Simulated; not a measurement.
# Soft modes of CdS

CdS, cubic, space group Fm3̄m (No. 225); a = 5.340 Å. The plot shows phonons computed with LDA by linear response on a 4 × 4 × 4 mesh of wavevectors (a plane-wave cutoff of 420 eV and 16 × 16 × 16 k-points), at the computed lattice constants.

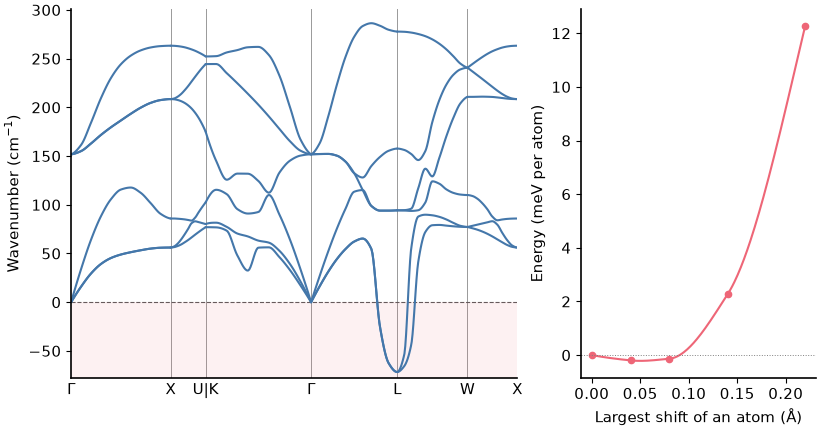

What lies below zero in the plot are imaginary frequencies. Two branches dip below zero; the softest mode has 71.7i cm⁻¹, at L. In the harmonic approximation the energy therefore falls when the atoms are displaced along that mode, so this structure of CdS isn't a minimum of the energy with LDA. In it S has 100 % of the kinetic energy. The right-hand panel shows the energy as the atoms are moved along this pattern in the fixed cell: it falls to −0.20 meV per atom at a shift of about 0.04 Å and then rises again, one side of a double well. Vibrations at finite temperature, which this calculation leaves out, can still hold such a structure together.

CdS normally takes another structure (P6₃mc).

Cost of the run (DFPT phonons, LDA, CdS, 2 atoms, k-mesh 16×16×16, cutoff 420 eV, q-mesh 4×4×4): 7.3 min of wall time on 4 threads of Arm Neoverse V2, shared host.
